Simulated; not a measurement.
# AlNH (doublet): the correlation ladder at scale of all distances = 1.992, cc-pVDZ, part 2 of 2

Gaussian basis; cc-pVDZ, core rule «outside noble gas», up to 6 orbitals frozen. Earlier steps stand in the parts before.

### 7 CASSCF and MRCISD+Q, 3 electrons in 3 orbitals

File in.yaml:

```yaml
crystal:
  periodic: [false, false, false]
  atoms:
    - {symbol: Al, position_ang: [0.000000, 0.000000, 0.101259]}
    - {symbol: N, position_ang: [0.000000, 0.000000, -3.350068]}
    - {symbol: H, position_ang: [0.000000, 0.000000, 3.248809]}
basis:
  gaussian: {orbitals: cc-pVDZ}
magnetization: {spin_polarized: false, initial_magnetization: 1}
correlation: {method: fic_mrcisd_q, electrons: outside_noble_gas, active_space: {window: {electrons: 3, orbitals: 3}}}
```

Run with:

```
dft run in.yaml --threads 1 --pin off --events-out ev --progress --plain --max-ram 2393MiB
```

Standard output, shortened:

```text
Functional definition: HF
  name "HF"
  cite "Fock, Z. Phys. 61, 126 (1930) doi:10.1007/BF01340294"
  parent pbe
[...]
360 factors; integrals over basis functions are off by at most 8.0e-4 eV
[...]
mean field -8070.85572610 eV, -296.5984773116 hartree, gradient 1.7e-6 eV, S^2 0.750000; 15 other end points of the search recorded, 0 dependent functions left out
reference -8070.85572610 eV, -296.5984773116 hartree; 11, 10 occupied and 26, 27 virtual orbitals, 360 factors
state -8072.13330137 eV, -296.6454273367 hartree
contracted CI cycle   1: correlation 0.00000000 eV, 0.0000000000 hartree, residual 1.63e1 eV
contracted CI cycle   2: correlation -4.02583429 eV, -0.1479466812 hartree, residual 2.39e0 eV
contracted CI cycle   3: correlation -4.16398392 eV, -0.1530235867 hartree, residual 1.07e0 eV
[...]
contracted CI cycle  12: correlation -4.61886286 eV, -0.1697400791 hartree, residual 1.42e-2 eV
contracted CI cycle  13: correlation -4.61886717 eV, -0.1697402379 hartree, residual 7.04e-3 eV
contracted CI cycle  14: correlation -4.61886876 eV, -0.1697402962 hartree, residual 4.20e-3 eV
contracted CI cycle  15: correlation -4.61886958 eV, -0.1697403262 hartree, residual 3.15e-3 eV
contracted CI cycle  16: correlation -4.61886996 eV, -0.1697403401 hartree, residual 1.88e-3 eV
contracted CI cycle  17: correlation -4.61887008 eV, -0.1697403447 hartree, residual 1.25e-3 eV
contracted CI cycle  18: correlation -4.61887013 eV, -0.1697403465 hartree, residual 5.88e-4 eV
contracted CI cycle  19: correlation -4.61887014 eV, -0.1697403469 hartree, residual 2.83e-4 eV
state -8071.25306016 eV, -296.6130790690 hartree; corrected -8076.74098344 eV, -296.8147565296 hartree
state -8072.13330137 eV, -296.6454273367 hartree; corrected -8076.94468027 eV, -296.8222422503 hartree
Total energy: -8076.94468027 eV, -296.8222422503 hartree
```

Wall time 3.9 s (1 thread of Arm Neoverse V1, shared host).

From the report: 5 determinants; active occupations 1.68, 1.00, 0.32.

### 8 CASSCF and NEVPT2, 3 electrons in 3 orbitals

in.yaml, as its differences from that of step 7:

```diff
@@ -9,2 +9,2 @@
 magnetization: {spin_polarized: false, initial_magnetization: 1}
-correlation: {method: fic_mrcisd_q, electrons: outside_noble_gas, active_space: {window: {electrons: 3, orbitals: 3}}}
+correlation: {method: sc_nevpt2, electrons: outside_noble_gas, active_space: {window: {electrons: 3, orbitals: 3}}}
```

Same command.

Standard output, shortened:

```text
Functional definition: HF
  name "HF"
  cite "Fock, Z. Phys. 61, 126 (1930) doi:10.1007/BF01340294"
  parent pbe
[...]
360 factors; integrals over basis functions are off by at most 8.0e-4 eV
[...]
mean field -8070.85572610 eV, -296.5984773116 hartree, gradient 1.7e-6 eV, S^2 0.750000; 15 other end points of the search recorded, 0 dependent functions left out
reference -8070.85572610 eV, -296.5984773116 hartree; 11, 10 occupied and 26, 27 virtual orbitals, 360 factors
state -8072.13330137 eV, -296.6454273367 hartree
state -8072.13330137 eV, -296.6454273367 hartree; corrected -8075.53965912 eV, -296.7706086752 hartree
state -8071.25306016 eV, -296.6130790690 hartree
state -8071.25306016 eV, -296.6130790690 hartree; corrected -8074.80405733 eV, -296.7435758081 hartree
state -8072.13330137 eV, -296.6454273367 hartree; corrected -8075.53965912 eV, -296.7706086752 hartree
Total energy: -8075.53965912 eV, -296.7706086752 hartree
```

Wall time 3 s (1 thread of Arm Neoverse V1, shared host).

From the report: 5 determinants; active occupations 1.68, 1.00, 0.32.

### 9 CASSCF and MRCISD+Q, 9 electrons in 9 orbitals

in.yaml, as its differences from that of step 8:

```diff
@@ -9,2 +9,2 @@
 magnetization: {spin_polarized: false, initial_magnetization: 1}
-correlation: {method: sc_nevpt2, electrons: outside_noble_gas, active_space: {window: {electrons: 3, orbitals: 3}}}
+correlation: {method: fic_mrcisd_q, electrons: outside_noble_gas, active_space: {window: {electrons: 9, orbitals: 9}, shells: [{species: Al, l: s, shell: 3}, {species: Al, l: p, shell: 3}, {species: H, l: s, shell: 1}, {species: "N", l: s, shell: 2}, {species: "N", l: p, shell: 2}]}}
```

Same command.

Standard output, shortened:

```text
Functional definition: HF
  name "HF"
  cite "Fock, Z. Phys. 61, 126 (1930) doi:10.1007/BF01340294"
  parent pbe
[...]
641 factors; integrals over basis functions are off by at most 1.0e-7 eV
[...]
mean field -8070.85576198 eV, -296.5984786303 hartree, gradient 1.7e-6 eV, S^2 0.750000; 15 other end points of the search recorded, 0 dependent functions left out
reference -8070.85576198 eV, -296.5984786303 hartree; 11, 10 occupied and 26, 27 virtual orbitals, 641 factors
state -8075.85366212 eV, -296.7821480728 hartree
contracted CI cycle   1: correlation 0.00000000 eV, 0.0000000000 hartree, residual 1.48e1 eV
contracted CI cycle   2: correlation -3.00690104 eV, -0.1105015752 hartree, residual 1.92e0 eV
contracted CI cycle   3: correlation -3.07162901 eV, -0.1128802842 hartree, residual 3.85e-1 eV
contracted CI cycle   4: correlation -3.07467596 eV, -0.1129922576 hartree, residual 1.27e-1 eV
contracted CI cycle   5: correlation -3.07496889 eV, -0.1130030225 hartree, residual 2.58e-2 eV
contracted CI cycle   6: correlation -3.07498336 eV, -0.1130035542 hartree, residual 7.02e-3 eV
contracted CI cycle   7: correlation -3.07498425 eV, -0.1130035867 hartree, residual 1.74e-3 eV
contracted CI cycle   8: correlation -3.07498430 eV, -0.1130035888 hartree, residual 5.05e-4 eV
state -8075.85366212 eV, -296.7821480728 hartree; corrected -8079.11175168 eV, -296.9018806555 hartree
Total energy: -8079.11175168 eV, -296.9018806555 hartree
Checks for a lower state left out: starts, orbital_swaps
```

It took 8 s on 1 thread of Arm Neoverse V1, shared host; peak memory 0.33 GiB.

From the report: 3,960 determinants; active occupations 2.00, 1.91, 1.11, 1.03, 1.00, 0.97, 0.89, 0.04, 0.04.

### 10 CASSCF and NEVPT2, 9 electrons in 9 orbitals

File in.yaml:

```yaml
crystal:
  periodic: [false, false, false]
  atoms:
    - {symbol: Al, position_ang: [0.000000, 0.000000, 0.101259]}
    - {symbol: N, position_ang: [0.000000, 0.000000, -3.350068]}
    - {symbol: H, position_ang: [0.000000, 0.000000, 3.248809]}
basis:
  gaussian: {orbitals: cc-pVDZ}
magnetization: {spin_polarized: false, initial_magnetization: 1}
correlation: {method: sc_nevpt2, electrons: outside_noble_gas, active_space: {window: {electrons: 9, orbitals: 9}, shells: [{species: Al, l: s, shell: 3}, {species: Al, l: p, shell: 3}, {species: H, l: s, shell: 1}, {species: "N", l: s, shell: 2}, {species: "N", l: p, shell: 2}]}}
```

Launched as before.

Standard output, shortened:

```text
Functional definition: HF
  name "HF"
  cite "Fock, Z. Phys. 61, 126 (1930) doi:10.1007/BF01340294"
  parent pbe
[...]
641 factors; integrals over basis functions are off by at most 1.0e-7 eV
[...]
mean field -8070.85576198 eV, -296.5984786303 hartree, gradient 1.7e-6 eV, S^2 0.750000; 15 other end points of the search recorded, 0 dependent functions left out
reference -8070.85576198 eV, -296.5984786303 hartree; 11, 10 occupied and 26, 27 virtual orbitals, 641 factors
state -8075.85366212 eV, -296.7821480728 hartree
state -8075.85366212 eV, -296.7821480728 hartree; corrected -8078.32766486 eV, -296.8730659966 hartree
Total energy: -8078.32766486 eV, -296.8730659966 hartree
Checks for a lower state left out: starts, orbital_swaps
```

Wall time 6 s (1 thread of Arm Neoverse V1, shared host).

From the report: 3,960 determinants; active occupations 2.00, 1.91, 1.11, 1.03, 1.00, 0.97, 0.89, 0.04, 0.04.

### 11 How many determinants matter

Natural occupations of the CASSCF valence state about the gap (report; correlated orbitals 1 to 9): 2.000, 1.912, 1.109, 1.027, 1.000, 0.973, 0.891, 0.044, 0.044. The count of effectively unpaired electrons, Σ n²(2 − n)², is 4.99; a single determinant of this spin has 1.

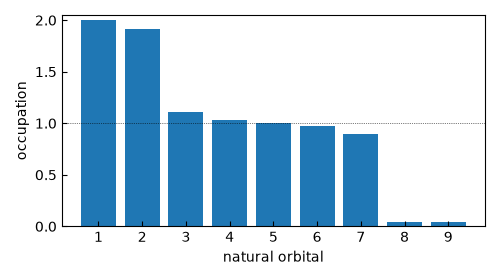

Natural occupations of the CASSCF valence state.

### 12 Misses and costs

No level here is safe as a reference; UCCSDT(Q) serves as a yardstick only. Rows without a time come out of other runs: HF, MP2 and CCSD of CCSD(T), CCSDT of CCSDT(Q), CASSCF and MRCISD of the multireference runs.

Differences are taken before rounding.

```
          method  energy from the lowest RHF (meV)  from UCCSDT(Q) (meV)   time
             RHF                               0.0               +8241.7       
             UHF                           -4498.0               +3743.7       
            RMP2                           -3944.1               +4297.6       
            UMP2                           -7289.4                +952.3       
            CISD                           -4932.0               +3309.6  2.4 s
           RCCSD                           -5758.5               +2483.2       
           UCCSD                           -8181.9                 +59.7       
        RCCSD(T)                           -6112.7               +2129.0  6.5 s
        UCCSD(T)                           -8223.7                 +18.0    8 s
          UCCSDT                           -8240.0                  +1.6       
       UCCSDT(Q)                           -8241.7                     0   33 s
     CASSCF pair                           -1277.6               +6964.1       
     NEVPT2 pair                           -4683.9               +3557.7    3 s
     MRCISD pair                           -5512.0               +2729.6       
   MRCISD+Q pair                           -6089.0               +2152.7  3.9 s
  CASSCF valence                           -4997.9               +3243.7       
  NEVPT2 valence                           -7471.9                +769.7    6 s
  MRCISD valence                           -8072.9                +168.7       
MRCISD+Q valence                           -8256.0                 -14.4    8 s
```

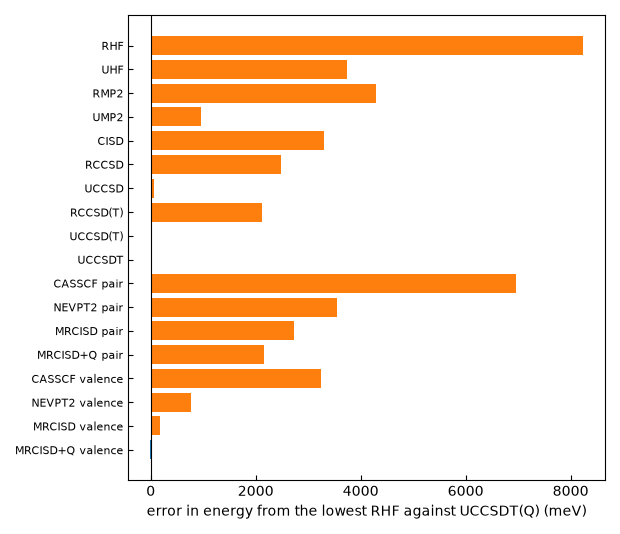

How far each level lands from UCCSDT(Q).

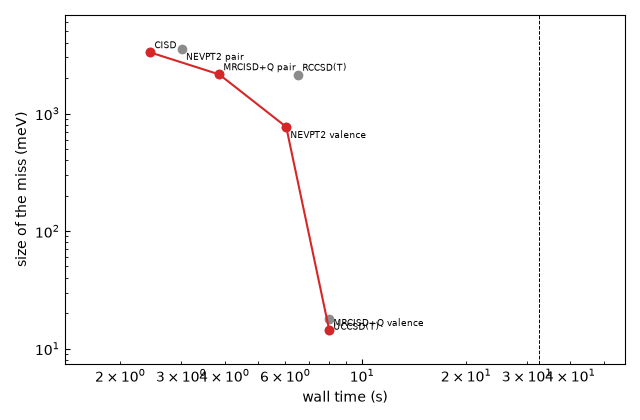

Miss against cost. Red marks the levels that no quicker level drawn beats (of those quicker than the yardstick), and the dashed line is the time of UCCSDT(Q). Times are from a shared host.

The program flags RCCSD(T) as in doubt (see the logs), so those rows may rest on another solution; read them beside their warnings.

### 13 What came out

What follows sums up all 2 parts.

| quantity | value |
| --- | --- |
| UCCSDT(Q) below the RHF energy | -8.2417 eV |
| RMP2 from UCCSDT(Q) | +4297.6 meV |
| UMP2 from UCCSDT(Q) | +952.3 meV |
| RCCSD from UCCSDT(Q) | +2483.2 meV |
| RCCSD(T) from UCCSDT(Q) | +2129.0 meV |
| UCCSD(T) from UCCSDT(Q) | +18.0 meV |
| NEVPT2 pair from UCCSDT(Q) | +3557.7 meV |
| MRCISD+Q pair from UCCSDT(Q) | +2152.7 meV |
| NEVPT2 valence from UCCSDT(Q) | +769.7 meV |
| T1 diagnostic | 0.083 |
| effectively unpaired electrons | 4.99 |

RCCSD(T) misses by +2129.0 meV, 25.8 % of the correlation energy. CCSD(T) misses by +2129.0 meV on the restricted determinant and by +18.0 meV on the unrestricted one; the two need not hold the same state or core. The occupations show strong static correlation (5.0 unpaired electrons where one determinant has 1). Warnings: spin contamination; large T1 diagnostic.
